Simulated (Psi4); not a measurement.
# M06-2X/def2-SVP run of C6H6 (SMILES C=C1C=CC=C1)

What is the vertical singlet–triplet gap of C6H6 at M06-2X/def2-SVP? 

The calculation is run with Psi4 1.11.

2 further runs of the same task are left out: 2 set aside as unsound or not needed.

**Experimental background.**

NIST CCCBDB quotes, for the gas: dipole moment 0.42 D.

The runs below are set against these values where they give the same quantity.

## Step 1: The structure to begin with

C6H6: 12 atoms, total charge 0, spin state singlet. As SMILES, `C=C1C=CC=C1`. The shape is that of a PBE0-D4/def2-TZVP optimisation.

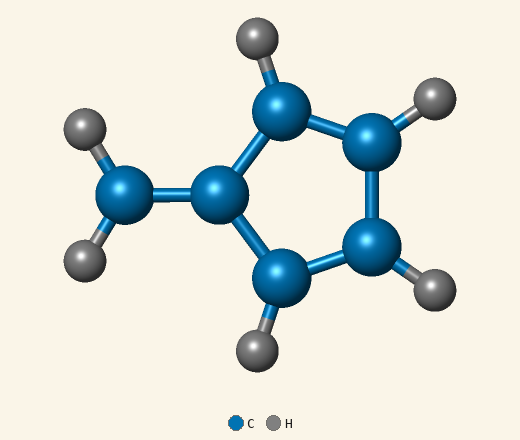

The structure, seen from a chosen angle (carbon blue, hydrogen grey).

## Step 2: Energy and forces at M06-2X/def2-SVP

The input, c6h6.inp:

```
memory 1600 MB

molecule geom {
  0 1
  C
  C 1 1.336047
  C 2 1.464752 1 126.8287
  C 3 1.346037 2 107.78541 1 179.96819
  C 4 1.466417 3 109.04265 2 0.0041
  C 5 1.345999 4 109.04072 3 -0.00142
  H 1 1.084226 2 121.33672 6 -0.00042
  H 1 1.08432 7 117.32068 2 -179.98648
  H 3 1.080512 4 127.64726 5 -179.99396
  H 4 1.081752 3 126.40277 9 0.00257
  H 5 1.081772 6 126.40885 2 179.99317
  H 6 1.080614 5 127.64034 11 -0.01043
  symmetry c1
  no_reorient
  no_com
}

set {
  basis def2-SVP
  puream true
  e_convergence 1e-09
  d_convergence 1e-08
  scf_type pk
  dft_radial_points 99
  dft_spherical_points 590
}

e, wfn = gradient('m06-2x', return_wfn=True)
oeprop(wfn, 'DIPOLE', 'QUADRUPOLE', 'MULLIKEN_CHARGES', title='M06-2X')
print_variables()
```

Started as:

```
$ psi4 -n 1 c6h6.inp c6h6.out
```

c6h6.out:

```text
[...]
  Running in c1 symmetry.
[...]
  Nuclear repulsion =  201.663544855809675
[...]
  Multiplicity = 1
[...]
  Nalpha       = 21
  Nbeta        = 21
[...]
    Number of basis functions: 114
[...]
   @RKS iter   1:  -231.67182487954591   -8.76896e-02   5.48402e-03 ADIIS/DIIS
[...]
   @RKS iter  11:  -231.90909618946824   -8.83915e-11   9.27715e-09 DIIS
[...]
    Orbital Energies [Eh]
    ---------------------
    Doubly Occupied:
       1A    -10.572945     2A    -10.561709     3A    -10.550014
       4A    -10.549704     5A    -10.544529     6A    -10.544506
       7A     -0.963918     8A     -0.846270     9A     -0.792078
      10A     -0.709594    11A     -0.616158    12A     -0.603115
      13A     -0.574557    14A     -0.507834    15A     -0.463764
      16A     -0.456090    17A     -0.441870    18A     -0.428555
      19A     -0.404231    20A     -0.313638    21A     -0.275032
[...]
  @RKS Final Energy:  -231.90909618946824
   => Energetics <=
    Nuclear Repulsion Energy =            201.6635448558096755
    One-Electron Energy =                -710.0132681198936098
    Two-Electron Energy =                 293.1430410847502799
    DFT Exchange-Correlation Energy =     -16.7024140101345928
    Empirical Dispersion Energy =           0.0000000000000000
    VV10 Nonlocal Energy =                  0.0000000000000000
    Total Energy =                       -231.9090961894682437
[...]
  -Total Gradient:
     Atom            X                  Y                   Z
    ------   -----------------  -----------------  -----------------
       1       -0.000004057953     0.000047835422     0.001884531896
       2       -0.000015910431     0.000070620274     0.002160090150
       3        0.000014242230     0.002883563434    -0.000272238947
       4        0.000005062870     0.001457965249    -0.001668242902
       5       -0.000006095391    -0.001426391008    -0.001721830569
       6        0.000005896840    -0.003049522956    -0.000250635083
       7        0.000008751540    -0.005160929838     0.002533090405
       8        0.000003039239     0.005104338309     0.002490772763
       9       -0.000002175042     0.005489305571     0.001826441021
      10       -0.000003330392     0.003228651168    -0.004416057212
      11        0.000000656015    -0.003226733563    -0.004398066668
      12       -0.000006054758    -0.005418815408     0.001807530100
[...]
 Multipole Moments:
 ------------------------------------------------------------------------------------
     Multipole            Electronic (a.u.)      Nuclear  (a.u.)        Total (a.u.)
 ------------------------------------------------------------------------------------
 L = 1.  Multiply by 2.5417464519 to convert [e a0] to [Debye]
 Dipole X            :         -0.0004115            0.0004967            0.0000852
 Dipole Y            :         -0.0000335            0.0000546            0.0000212
 Dipole Z            :          0.9254827           -1.1860569           -0.2605742
 Magnitude           :                                                    0.2605742
 L = 2.  Multiply by 1.3450342976 to convert [e a0^2] to [Debye ang]
 Quadrupole XX       :        -29.4561671            0.0000365          -29.4561306
 Quadrupole XY       :         -0.0369068            0.0385872            0.0016804
[...]
  Mulliken Charges: (a.u.)
   Center  Symbol    Alpha    Beta     Spin     Total
       1     C     3.01857  3.01857  0.00000 -0.03713
       2     C     3.03302  3.03302  0.00000 -0.06604
       3     C     2.99959  2.99959  0.00000  0.00083
       4     C     3.01346  3.01346  0.00000 -0.02692
       5     C     3.01346  3.01346  0.00000 -0.02691
       6     C     2.99961  2.99961  0.00000  0.00078
       7     H     0.47517  0.47517  0.00000  0.04966
       8     H     0.47515  0.47515  0.00000  0.04970
       9     H     0.49466  0.49466  0.00000  0.01068
      10     H     0.49134  0.49134  0.00000  0.01731
      11     H     0.49134  0.49134  0.00000  0.01732
[...]
```

It took 70 s on 1 thread of Intel Xeon Platinum 8488C (Sapphire Rapids), shared host; peak memory 0.7 GiB.

## Step 3: The triplet: a single-point energy at UM06-2X/def2-SVP

The input, c6h6.xyz:

```xyz
12
C6H6
C     -0.818100    -1.597600     0.906600
C     -0.269900    -0.537800     0.305500
C      0.652900     0.430400     0.902600
C      0.964800     1.337500    -0.041700
C      0.261500     0.997400    -1.282700
C     -0.471600    -0.113400    -1.081700
H     -1.493400    -2.259800     0.376500
H     -0.605400    -1.830200     1.944100
H      1.002400     0.394600     1.924400
H      1.624900     2.186300     0.076600
H      0.333200     1.561600    -2.202900
H     -1.104400    -0.624200    -1.793300
```

The input, c6h6.py:

```python
import psi4

psi4.set_memory(1600000000)
psi4.set_num_threads(1)
psi4.core.set_output_file('run.log', False)

with open('c6h6.xyz') as f:
    atoms = ''.join(f.readlines()[2:])
geom = psi4.geometry('0 3\n' + atoms + 'symmetry c1')

options = {'basis': 'def2-SVP', 'reference': 'uks', 'puream': True, 'e_convergence': 1e-09, 'd_convergence': 1e-08, 'scf_type': 'pk', 'dft_radial_points': 99, 'dft_spherical_points': 590, 'maxiter': 200}
psi4.set_options(options)

energy_value, wavefunction = psi4.energy("m06-2x", molecule=geom, return_wfn=True)
psi4.oeprop(wavefunction, "MAYER_INDICES", "MULLIKEN_CHARGES", "QUADRUPOLE")
print(f'total energy {energy_value:.8f} hartree = {energy_value * 27.211386:.5f} eV')
```

Started as:

```
$ python c6h6.py
```

run.log, shortened:

```text
[...]
  Running in c1 symmetry.
[...]
  Nuclear repulsion =  201.663546874712381
[...]
  Multiplicity = 3
[...]
  Nalpha       = 22
  Nbeta        = 20
[...]
    Number of basis functions: 114
[...]
   @UKS iter   1:  -231.57251730372138    1.16180e-02   5.47988e-03 ADIIS/DIIS
[...]
   @UKS iter  15:  -231.81450629783569   -2.30216e-12   5.89094e-09 DIIS
[...]
   @S^2 Observed:                2.023245209E+00
[...]
  @UKS Final Energy:  -231.81450629783569
   => Energetics <=
    Nuclear Repulsion Energy =            201.6635468747123809
    One-Electron Energy =                -709.7540129473156867
    Two-Electron Energy =                 292.9765072921444471
    DFT Exchange-Correlation Energy =     -16.7005475173768403
    Empirical Dispersion Energy =           0.0000000000000000
    VV10 Nonlocal Energy =                  0.0000000000000000
    Total Energy =                       -231.8145062978356918
[...]
 Multipole Moments:
 ------------------------------------------------------------------------------------
     Multipole            Electronic (a.u.)      Nuclear  (a.u.)        Total (a.u.)
 ------------------------------------------------------------------------------------
 L = 1.  Multiply by 2.5417464519 to convert [e a0] to [Debye]
 Dipole X            :          0.6560583           -0.4862972            0.1697610
 Dipole Y            :          1.2687675           -0.9411144            0.3276531
 Dipole Z            :         -0.7193798            0.5334308           -0.1859490
 Magnitude           :                                                    0.4132219
 L = 2.  Multiply by 1.3450342976 to convert [e a0^2] to [Debye ang]
 Quadrupole XX       :       -105.2993229           78.0192084          -27.2801145
 Quadrupole XY       :       -103.8482070          105.5966408            1.7484337
[...]
  Mulliken Charges: (a.u.)
   Center  Symbol    Alpha    Beta     Spin     Total
[...]
```

Standard output:

```text
total energy -231.81450630 hartree = -6307.99401 eV
```

Wall time 1.8 min (1 thread of Intel Xeon Platinum 8488C (Sapphire Rapids), shared host); peak memory 0.71 GiB.

## Step 4: Results

At M06-2X/def2-SVP:

| quantity | value |
| --- | --- |
| singlet: total energy | -231.90910 Eh |
| singlet: dipole moment | 0.66 D |
| singlet: HOMO energy | -7.48 eV |
| singlet: LUMO energy | -0.98 eV |
| singlet: HOMO–LUMO gap | 6.51 eV |
| singlet: largest force on an atom | 0.297 eV/Å |
| triplet: total energy | -231.81451 Eh |
| triplet: dipole moment | 1.05 D |
| triplet: HOMO energy (highest over α and β) | -4.78 eV |
| triplet: LUMO energy (lowest over α and β) | -3.19 eV |
| triplet: ⟨S²⟩ | 2.023 |
| vertical energy of the triplet above the singlet | 2.574 eV |

At this shape the triplet lies 2.57 eV (59 kcal/mol) above the singlet. The largest force (singlet) is 0.30 eV/Å: the shape isn't a stationary point for this species at this level. Mulliken charges (singlet) run from -0.07 on C2 to +0.05 on H8; they depend strongly on the basis. At M06-2X/def2-SVP: The measured dipole moment is 0.42 D (NIST CCCBDB); the computed value is 0.24 D (58 %) too high. Mulliken charges (triplet) run from -0.11 on C2 to +0.07 on C3.
